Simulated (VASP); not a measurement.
# A vacancy on the Ni site in a supercell of NiGe, part 3 of 4

How easily does a vacancy on the Ni site form in NiGe? The host is relaxed first, then a supercell is run with and without the defect. The start is a cell from a database of measured crystal structures.

VASP 6.6.1, plane waves and PAW; the level of theory is named at each step.

So far. Step 2 (Relaxing the host crystal): The run ended after 11 ionic steps, 0.016 eV below its first step, once forces and stress met EDIFFG = -0.02. Step 3 (The perfect supercell): The host is treated as a metal, as its relaxation found a gap under 0.3 eV or none, and only the neutral defect is run.

### 4. Reference Ni

This step: r2SCAN, spin-polarised from a ferromagnetic start (one magnetic atom a cell); plane waves and PAW (Ni) (VASP 6.6.1).

System of this step: Ni. It takes space group Fm-3m (No. 225, cubic). The conventional cell has a = 3.520 Å, b = 3.520 Å, c = 3.520 Å, α = 90.00°, β = 90.00°, γ = 90.00°. Nearest to Ni lie 12 Ni at 2.49 Å.

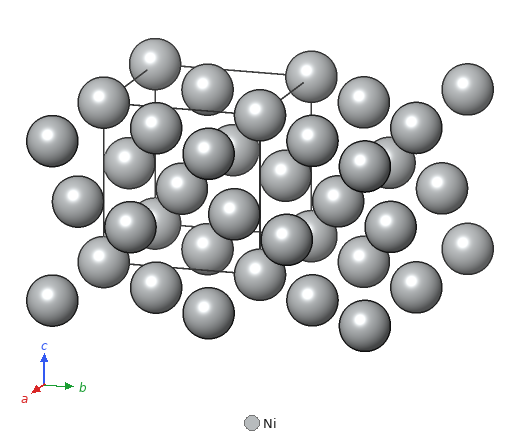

The cell of this step (nickel light grey). 2×2×1 conventional cells are drawn. Some periodic images of atoms are drawn too.

The reference for Ni is its crystal, relaxed at the cutoff of the large cell.

INCAR reads:

```
SYSTEM = Ni
PREC = Normal
ENCUT = 300
EDIFF = 1E-05
NELM = 120
ISMEAR = 1
SIGMA = 0.1
LREAL = Auto
ALGO = Normal
METAGGA = R2SCAN
LASPH = .TRUE.
NBANDS = 12
ISPIN = 2
MAGMOM = 0.7
LMAXMIX = 4
LORBIT = 11
LWAVE = .FALSE.
LCHARG = .FALSE.
KPAR = 4
IBRION = 2
NSW = 25
ISIF = 3
EDIFFG = -0.02
POTIM = 0.4
```

POSCAR reads:

```
Ni
1.0
    0.0000000000      1.7600000000      1.7600000000
    1.7600000000      0.0000000000      1.7600000000
    1.7600000000      1.7600000000      0.0000000000
Ni
1
Direct
    0.0000000000      0.0000000000      0.0000000000
```

KPOINTS reads:

```
Automatic mesh
0
Gamma
13 13 13
0 0 0
```

Potentials, in the order of the species: Ni (PBE family, release 64).

The run is started by

```console
$ mpirun -np 4 vasp_std
```

Output:

```text
[banner, memory and clock lines left out]
running    4 mpi-ranks, on    1 nodes
 distrk:  each k-point on    1 cores,    4 groups
 distr:  one band on    1 cores,    1 groups

 POSCAR found type information on POSCAR Ni
 POSCAR found :  1 types and       1 ions
|                                                                             |
|               ----> ADVICE to this user running VASP <----                  |
|                                                                             |
|     You have a (more or less) 'small supercell' and for smaller cells       |
|     it is recommended to use the reciprocal-space projection scheme!        |
|     The real-space optimization is not efficient for small cells and it     |
|     is also less accurate ...                                               |
|     Therefore, set LREAL=.FALSE. in the INCAR file.                         |
|                                                                             |

 [... a notice as in an earlier step ...]

 LDA part: xc-table for (None), standard interpolation
 POSCAR, INCAR and KPOINTS ok, starting setup
 FFT: planning ... GRIDC
 FFT: planning ... GRID_SOFT
 FFT: planning ... GRID
 WAVECAR not read
 entering main loop
       N       E                     dE             d eps       ncg     rms          rms(c)
DAV:   1     0.120038683714E+02    0.12004E+02   -0.33534E+03  4432   0.716E+02
DAV:   2    -0.136897677954E+02   -0.25694E+02   -0.23951E+02  4428   0.130E+02
DAV:   3    -0.142828128589E+02   -0.59305E+00   -0.59056E+00  4600   0.225E+01
DAV:   4    -0.142866780580E+02   -0.38652E-02   -0.38647E-02  4704   0.159E+00
DAV:   5    -0.142867485973E+02   -0.70539E-04   -0.70540E-04  4736   0.201E-01    0.103E+01
DAV:   6    -0.124716822087E+02    0.18151E+01   -0.20655E+01  5232   0.582E+01    0.742E+00
DAV:   7    -0.119325755915E+02    0.53911E+00   -0.41012E+00  5108   0.214E+01    0.225E+00
DAV:   8    -0.119349526299E+02   -0.23770E-02   -0.37815E-02  4620   0.175E+00    0.118E+00
DAV:   9    -0.119334978346E+02    0.14548E-02   -0.37580E-03  5136   0.569E-01    0.397E-01
DAV:  10    -0.119329551697E+02    0.54266E-03   -0.55355E-03  5084   0.883E-01    0.718E-02
DAV:  11    -0.119330046194E+02   -0.49450E-04   -0.29233E-04  4668   0.210E-01    0.441E-02
DAV:  12    -0.119330135905E+02   -0.89711E-05   -0.18505E-05  3312   0.442E-02
   1 F= -.11933014E+02 E0= -.11932799E+02  d E =-.119330E+02  mag=     0.7216
 curvature:   0.00 expect dE= 0.000E+00 dE for cont linesearch  0.000E+00
 trial: gam= 0.00000 g(F)=  0.159E-62 g(S)=  0.173E-01 ort = 0.000E+00 (trialstep = 0.100E+01)
 search vector abs. value=  0.173E-01
 bond charge predicted
       N       E                     dE             d eps       ncg     rms          rms(c)
DAV:   1    -0.123008155304E+02   -0.36781E+00   -0.48504E+00  5020   0.297E+01    0.508E+00
DAV:   2    -0.120235111255E+02    0.27730E+00   -0.41970E+00  5284   0.254E+01    0.269E+00
DAV:   3    -0.119465842190E+02    0.76927E-01   -0.58967E-01  5228   0.918E+00    0.958E-01
DAV:   4    -0.119435442343E+02    0.30400E-02   -0.11923E-02  4352   0.725E-01    0.437E-01
DAV:   5    -0.119424811106E+02    0.10631E-02   -0.31747E-03  5220   0.513E-01    0.184E-01
DAV:   6    -0.119427581874E+02   -0.27708E-03   -0.11275E-03  4792   0.404E-01    0.922E-02
DAV:   7    -0.119427474713E+02    0.10716E-04   -0.75188E-05  4752   0.927E-02    0.241E-02
DAV:   8    -0.119427551136E+02   -0.76423E-05   -0.25115E-06  2380   0.228E-02
   2 F= -.11942755E+02 E0= -.11942792E+02  d E =-.974152E-02  mag=     0.6616
[...]
3 F= -.11943015E+02 E0= -.11943031E+02  d E =-.100010E-01  mag=     0.6640
[...]
4 F= -.11943065E+02 E0= -.11943072E+02  d E =-.100511E-01  mag=     0.6658
[...]
5 F= -.11943058E+02 E0= -.11943054E+02  d E =-.100443E-01  mag=     0.6656
 curvature:  -0.02 expect dE=-0.129E-04 dE for cont linesearch -0.129E-04
 ZBRENT: bisectioning
 opt :   0.8681  next Energy=   -11.943154 (dE=-0.101E-01)
 bond charge predicted
       N       E                     dE             d eps       ncg     rms          rms(c)
DAV:   1    -0.119433100175E+02   -0.24264E-03   -0.30456E-03  5128   0.746E-01    0.133E-01
DAV:   2    -0.119431362627E+02    0.17375E-03   -0.31267E-03  5296   0.658E-01    0.764E-02
DAV:   3    -0.119430704502E+02    0.65813E-04   -0.47698E-04  5000   0.260E-01    0.245E-02
DAV:   4    -0.119430694092E+02    0.10410E-05   -0.86713E-06  2208   0.198E-02
   6 F= -.11943069E+02 E0= -.11943072E+02  d E =-.100558E-01  mag=     0.6655
 curvature:  -0.18 expect dE=-0.679E-05 dE for cont linesearch -0.679E-05
 trial: gam=-0.04396 g(F)=  0.191E-68 g(S)=  0.368E-04 ort = 0.799E-03 (trialstep = 0.974E+00)
 search vector abs. value=  0.783E-07
 reached required accuracy - stopping structural energy minimisation
```

Elapsed: 20 s, on 4 MPI ranks of Intel Xeon 6975P-C (Granite Rapids), shared host; peak memory 0.41 GiB; 62 s of CPU time.

Parts of OUTCAR (step 4):

```text
  LATTYP: Found a face centered cubic cell.
 ALAT       =     3.5200000000

 Subroutine GETGRP returns: Found 48 space group operations
 (whereof 48 operations were pure point group operations)

The static configuration has the point symmetry O_h .

 Found     84 irreducible k-points:

   k-points           NKPTS =     84   k-points in BZ     NKDIM =     84   number of bands    NBANDS=     12

   dimension x,y,z NGX =    12 NGY =   12 NGZ =   12
   dimension x,y,z NGXF=    24 NGYF=   24 NGZF=   24

   ENCUT  =  300.0 eV  22.05 Ry    4.70 a.u.   3.52  3.52  3.52*2*pi/ulx,y,z

   NELECT =      10.0000    total number of electrons

 E-fermi :   9.8726

 spin component 1
 k-point     1 :       0.0000    0.0000    0.0000
  band No.  band energies     occupation
    ...
      2       6.8800      1.00000
      3       6.8800      1.00000
      4       6.8802      1.00000
      5       8.2306      1.00000
      6       8.2306      1.00000
      7      34.7378      0.00000
      8      39.1799      0.00000
      9      39.1799      0.00000
     10      39.1801      0.00000
     11      41.9902      0.00000
    ...

 k-point     2 :       0.0769    0.0000    0.0000
  band No.  band energies     occupation
    ...
      2       6.8183      1.00000
      3       6.9340      1.00000
      4       6.9342      1.00000
      5       8.2081      1.00000
      6       8.2081      1.00000
      7      33.8453      0.00000
      8      36.7583      0.00000
      9      38.5958      0.00000
     10      38.5958      0.00000
     11      42.8426      0.00000
    ...

 k-point     3 :       0.1538    0.0000    0.0000
  band No.  band energies     occupation
    ...
      2       6.6705      1.00000
      3       7.0584      1.00000
      4       7.0586      1.00000
      5       8.1766      1.00000
      6       8.1766      1.00000
      7      30.2640      0.00000
      8      35.7146      0.00000
      9      37.7095      0.00000
     10      37.7095      0.00000
     11      43.3630      0.00000
    ...

 k-point     4 :       0.2308    0.0000    0.0000
  band No.  band energies     occupation
    ...
      2       6.5591      1.00000
      3       7.1432      1.00000
      4       7.1434      1.00000
      5       8.2368      1.00000
      6       8.2369      1.00000
      7      26.0940      0.00000
      8      35.0687      0.00000
      9      36.9875      0.00000
     10      36.9876      0.00000
     11      43.1200      0.00000
    ...

  Total       -0.0178288     -0.0178288     -0.0178288      0.0000000      0.0000000     -0.0000000
  in kB       -2.7243418     -2.7243418     -2.7243418      0.0000000      0.0000000     -0.0000000
  external PRESSURE =      -2.7243418 kB  Pullay stress =       0.0000000 kB

  energy-cutoff  :      300.00
  volume of cell :       10.49
      direct lattice vectors                 reciprocal lattice vectors
    -0.000000000  1.737188235  1.737188235    -0.287821429  0.287821429  0.287821429
     1.737188235  0.000000000  1.737188235     0.287821429 -0.287821429  0.287821429
     1.737188235  1.737188235  0.000000000     0.287821429  0.287821429 -0.287821429

 POSITION                                       TOTAL-FORCE (eV/Angst)
 -----------------------------------------------------------------------------------
      0.00000      0.00000      0.00000         0.000000      0.000000     -0.000000
 -----------------------------------------------------------------------------------
    total drift:                               -0.000000      0.000000     -0.000000

  FREE ENERGIE OF THE ION-ELECTRON SYSTEM (eV)
  ---------------------------------------------------
  free  energy   TOTEN  =       -11.9430694092 eV

  energy  without entropy=      -11.9430783683  energy(sigma->0) =      -11.94307240

 total charge
# of ion       s       p       d       tot
------------------------------------------
    1        0.529   0.552   8.320   9.401

 magnetization (x)
# of ion       s       p       d       tot
------------------------------------------
    1       -0.012  -0.043   0.738   0.684

[... 1 part as in an earlier step ...]

[... 11 further parts left out ...]
```

The cell holds one magnetic atom, so no antiferromagnetic order fits into it. SCAN-type functionals tend to overstate the moments of itinerant magnets. The run keeps the 48 symmetry operations of its start, so it cannot find a distortion of lower symmetry.

Step by step:

| step | energy less that of the first step (eV) | largest force (eV/Å) | pressure (GPa) | volume (Å³) |
| --- | --- | --- | --- | --- |
| 1 | 0.0000 | 0.0000 | -5.68 | 10.90 |
| 2 | -0.0097 | 0.0000 | 1.00 | 10.42 |
| 3 | -0.0100 | 0.0000 | 0.50 | 10.46 |
| 4 | -0.0101 | 0.0000 | -1.13 | 10.50 |
| 5 | -0.0100 | 0.0000 | 1.02 | 10.47 |
| 6 | -0.0101 | 0.0000 | -0.27 | 10.49 |

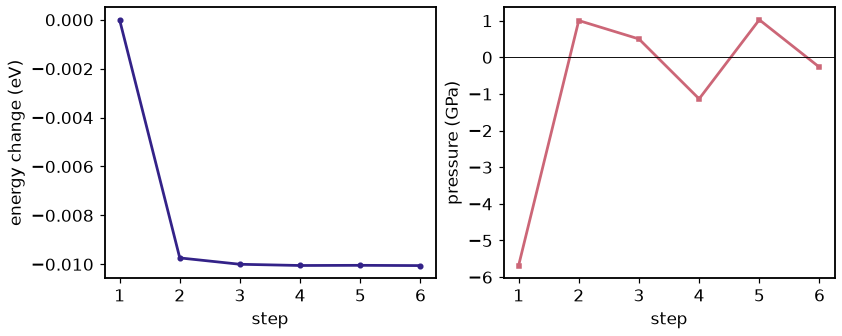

Energy and pressure along the relaxation.

| conventional cell, symmetrised | before | after | change |
| --- | --- | --- | --- |
| a (Å) | 3.520 | 3.474 | -1.3 % |
| b (Å) | 3.520 | 3.474 | -1.3 % |
| c (Å) | 3.520 | 3.474 | -1.3 % |
| volume (Å³/atom) | 10.90 | 10.49 | -3.8 % |

The relaxed structure:

```xyz
1
Lattice="0.0000 1.7372 1.7372 1.7372 0.0000 1.7372 1.7372 1.7372 0.0000" Properties=species:S:1:pos:R:3 pbc="T T T"
Ni    0.0000    0.0000    0.0000
```

Numbers from this step:

- electronic cycles: 37
- electrons: 10
- free energy (TOTEN): -11.94 eV
- Fermi energy: 9.873 eV
- moment of the cell, from the last line of the log: 0.67 μB

Spin moment in the PAW sphere by atom:

| atom | spin moment in the PAW sphere (μB) |
| --- | --- |
| Ni1 | 0.684 |

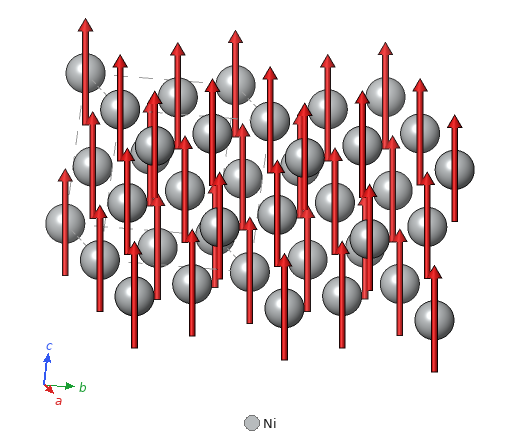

Spin moment in the PAW sphere as arrows, the longest 0.684 μB. Up and down stand for the sign. Arrows give size and sign along the axis of quantisation, drawn up and down the page. 2×2×1 conventional cells are drawn. Some periodic images of atoms are drawn too.

The run ended after 6 ionic steps, 0.010 eV below its first step, once forces and stress met EDIFFG = -0.02.

Energy at zero smearing: -11.94307 eV.

### 5. Reference Ge

This step: r2SCAN; plane waves and PAW (Ge) (VASP 6.6.1).

System of this step: Ge. It takes space group Fd-3m (No. 227, cubic). Conventional cell: a = 5.660 Å, b = 5.660 Å, c = 5.660 Å, α = 90.00°, β = 90.00°, γ = 90.00°. Nearest to Ge lie 4 Ge at 2.45 Å.

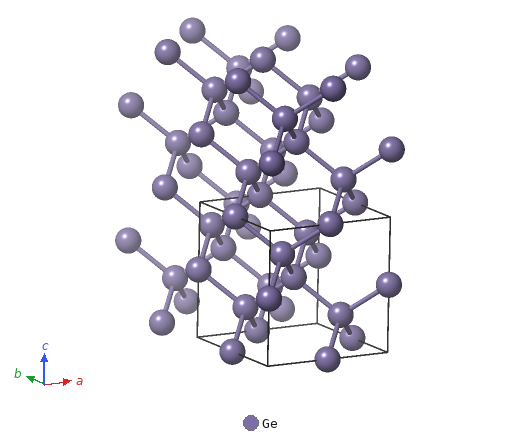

The cell of this step (germanium purple). 1×2×2 conventional cells are drawn. Some periodic images of atoms are drawn too.

Ge is not exchanged here; its energy serves the host's formation enthalpy.

INCAR reads:

```
SYSTEM = Ge
PREC = Normal
ENCUT = 300
EDIFF = 1E-05
NELM = 120
ISMEAR = 0
SIGMA = 0.1
LREAL = Auto
ALGO = Normal
METAGGA = R2SCAN
LASPH = .TRUE.
NBANDS = 10
LORBIT = 11
LWAVE = .FALSE.
LCHARG = .FALSE.
KPAR = 4
IBRION = 2
NSW = 25
ISIF = 3
EDIFFG = -0.02
POTIM = 0.4
```

POSCAR reads:

```
Ge
1.0
    0.0000000000      2.8300000000      2.8300000000
    2.8300000000      0.0000000000      2.8300000000
    2.8300000000      2.8300000000      0.0000000000
Ge
2
Direct
    0.0000000000      0.0000000000      0.0000000000
    0.2500000000      0.2500000000      0.2500000000
```

KPOINTS reads:

```
Automatic mesh
0
Gamma
8 8 8
0 0 0
```

Potentials, in the order of the species: Ge (PBE family, release 64).

The run is started by

```console
$ mpirun -np 4 vasp_std
```

Output:

```text
[banner, memory and clock lines left out]
running    4 mpi-ranks, on    1 nodes
 distrk:  each k-point on    1 cores,    4 groups
 distr:  one band on    1 cores,    1 groups

 POSCAR found type information on POSCAR Ge
 POSCAR found :  1 types and       2 ions
 [... a notice as in an earlier step ...]

 [... a notice as in an earlier step ...]

 LDA part: xc-table for (None), standard interpolation
 POSCAR, INCAR and KPOINTS ok, starting setup
 FFT: planning ... GRIDC
 FFT: planning ... GRID_SOFT
 FFT: planning ... GRID
 WAVECAR not read
 entering main loop
       N       E                     dE             d eps       ncg     rms          rms(c)
DAV:   1    -0.114891839151E+02   -0.11489E+02   -0.26143E+03   588   0.450E+02
DAV:   2    -0.280575004723E+02   -0.16568E+02   -0.15967E+02   818   0.757E+01
DAV:   3    -0.285329893729E+02   -0.47549E+00   -0.47443E+00   730   0.128E+01
DAV:   4    -0.285343129257E+02   -0.13236E-02   -0.13235E-02   714   0.726E-01
DAV:   5    -0.285343146366E+02   -0.17108E-05   -0.17108E-05   680   0.261E-02    0.317E+00
DAV:   6    -0.277114205878E+02    0.82289E+00   -0.22193E-01   612   0.289E+00    0.215E+00
DAV:   7    -0.277151777301E+02   -0.37571E-02   -0.12439E-01   654   0.224E+00    0.194E-01
DAV:   8    -0.277135685473E+02    0.16092E-02   -0.33766E-03   624   0.366E-01    0.128E-01
DAV:   9    -0.277138961209E+02   -0.32757E-03   -0.23765E-04   640   0.135E-01    0.192E-02
DAV:  10    -0.277138918804E+02    0.42405E-05   -0.94891E-06   708   0.250E-02
   1 F= -.27713892E+02 E0= -.27713890E+02  d E =-.277139E+02
 curvature:   0.00 expect dE= 0.000E+00 dE for cont linesearch  0.000E+00
 trial: gam= 0.00000 g(F)=  0.519E-47 g(S)=  0.287E-02 ort = 0.000E+00 (trialstep = 0.100E+01)
 search vector abs. value=  0.287E-02
 bond charge predicted
       N       E                     dE             d eps       ncg     rms          rms(c)
DAV:   1    -0.277151116029E+02   -0.12155E-02   -0.35667E-02   628   0.926E-01    0.152E-01
DAV:   2    -0.277150062688E+02    0.10533E-03   -0.80304E-04   610   0.195E-01    0.850E-02
DAV:   3    -0.277147518372E+02    0.25443E-03   -0.51116E-04   598   0.139E-01    0.261E-02
DAV:   4    -0.277147532317E+02   -0.13945E-05   -0.55693E-06   512   0.178E-02
   2 F= -.27714753E+02 E0= -.27714744E+02  d E =-.861351E-03
 trial-energy change:   -0.000861  1 .order   -0.000902   -0.002869    0.001066
 step:   0.7167(harm=  0.7291)  dis= 0.00000  next Energy=   -27.714905 (dE=-0.101E-02)
 bond charge predicted
       N       E                     dE             d eps       ncg     rms          rms(c)
DAV:   1    -0.277149305932E+02   -0.17876E-03   -0.29209E-03   626   0.268E-01    0.427E-02
DAV:   2    -0.277149236518E+02    0.69414E-05   -0.63265E-05   612   0.552E-02
   3 F= -.27714924E+02 E0= -.27714918E+02  d E =-.103177E-02
 curvature:  -0.36 expect dE=-0.237E-04 dE for cont linesearch -0.237E-04
 trial: gam= 0.00000 g(F)=  0.868E-47 g(S)=  0.652E-04 ort =-0.432E-03 (trialstep = 0.943E+00)
 search vector abs. value=  0.652E-04
 reached required accuracy - stopping structural energy minimisation
```

The job ended after 11 s (4 MPI ranks; peak memory 0.44 GiB; 35 s of CPU time).

OUTCAR, selected parts (step 5):

```text
   k-points           NKPTS =     29   k-points in BZ     NKDIM =     29   number of bands    NBANDS=     10

   ENCUT  =  300.0 eV  22.05 Ry    4.70 a.u.   5.65  5.65  5.65*2*pi/ulx,y,z

   NELECT =       8.0000    total number of electrons

 E-fermi :   3.6675

 k-point     1 :       0.0000    0.0000    0.0000
  band No.  band energies     occupation
      1      -9.7543      2.00000
      2       3.4646      1.99588
      3       3.4646      1.99588
      4       3.4646      1.99588
      5       3.8500      0.00985
      6       6.1913      0.00000
      7       6.1913      0.00000
      8       6.1913      0.00000
      9      10.4828      0.00000
    ...

  Total       -0.0335573     -0.0335573     -0.0335573      0.0000000     -0.0000000     -0.0000000
  in kB       -1.1751781     -1.1751781     -1.1751781      0.0000000     -0.0000000     -0.0000000
  external PRESSURE =      -1.1751781 kB  Pullay stress =       0.0000000 kB

 POSITION                                       TOTAL-FORCE (eV/Angst)
 -----------------------------------------------------------------------------------
      0.00000      0.00000      0.00000        -0.000000     -0.000000      0.000000
      1.41936      1.41936      1.41936         0.000000      0.000000     -0.000000
 -----------------------------------------------------------------------------------
    total drift:                               -0.000000     -0.000000      0.000000

  FREE ENERGIE OF THE ION-ELECTRON SYSTEM (eV)
  ---------------------------------------------------
  free  energy   TOTEN  =       -27.7149236518 eV

  energy  without entropy=      -27.7149130407  energy(sigma->0) =      -27.71491835

[... 1 part as in an earlier step ...]

[... 15 further parts left out ...]
```

The gap is read on the k-mesh alone, so it is an upper bound where the band edges lie off the mesh.

Step by step:

| step | energy less that of the first step (eV) | largest force (eV/Å) | pressure (GPa) | volume (Å³) |
| --- | --- | --- | --- | --- |
| 1 | 0.0000 | 0.0000 | 0.79 | 45.33 |
| 2 | -0.0009 | 0.0000 | -0.29 | 45.92 |
| 3 | -0.0010 | 0.0000 | -0.12 | 45.75 |

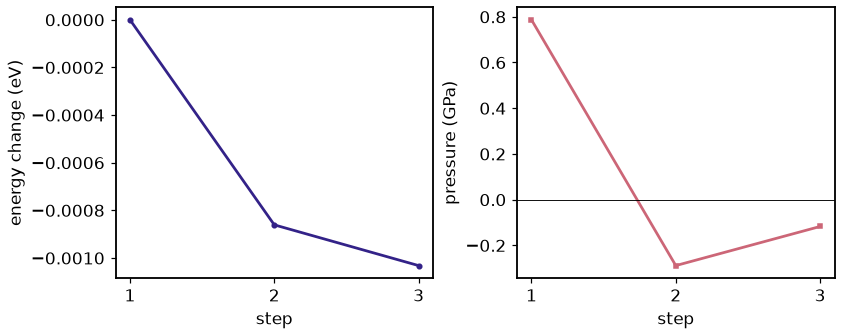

Energy and pressure along the relaxation.

| conventional cell, symmetrised | before | after | change |
| --- | --- | --- | --- |
| a (Å) | 5.660 | 5.677 | +0.3 % |
| b (Å) | 5.660 | 5.677 | +0.3 % |
| c (Å) | 5.660 | 5.677 | +0.3 % |
| volume (Å³/atom) | 22.67 | 22.88 | +0.9 % |

The relaxed structure:

```xyz
2
Lattice="0.0000 2.8387 2.8387 2.8387 0.0000 2.8387 2.8387 2.8387 0.0000" Properties=species:S:1:pos:R:3 pbc="T T T"
Ge    0.0000    0.0000    0.0000
Ge    1.4194    1.4194    1.4194
```

Numbers from this step:

```yaml
electronic_cycles: 16
electrons: 8
free_energy_toten: -27.71 eV
fermi_energy: 3.667 eV
metallic: no
gap_on_the_k_mesh: 0.3854 eV
least_direct_gap_on_the_k_mesh: 0.3854 eV
```

The run ended after 3 ionic steps, 0.001 eV below its first step, once forces and stress met EDIFFG = -0.02.

Energy at zero smearing: -27.71492 eV.

(Part 3 of 4 ends here.)

[Lines on the potential files, build, host, timing and source positions are cut from VASP's logs without a mark.]

[Logs are printed without paths, hosts, clocks, repeated set-up lines and the standing remarks that a program may print on its own settings, such as how far it seeks lower states.]

[Hosts, paths, dates, database ids (printed as entryN), source tags and the programs' standing remarks are cut or masked in the printed files.]

[Runs that stopped without an error message from VASP are left out.]

[In band tables of VASP the shares of atoms and orbitals are scaled to a sum of 1 inside the atoms' spheres.]
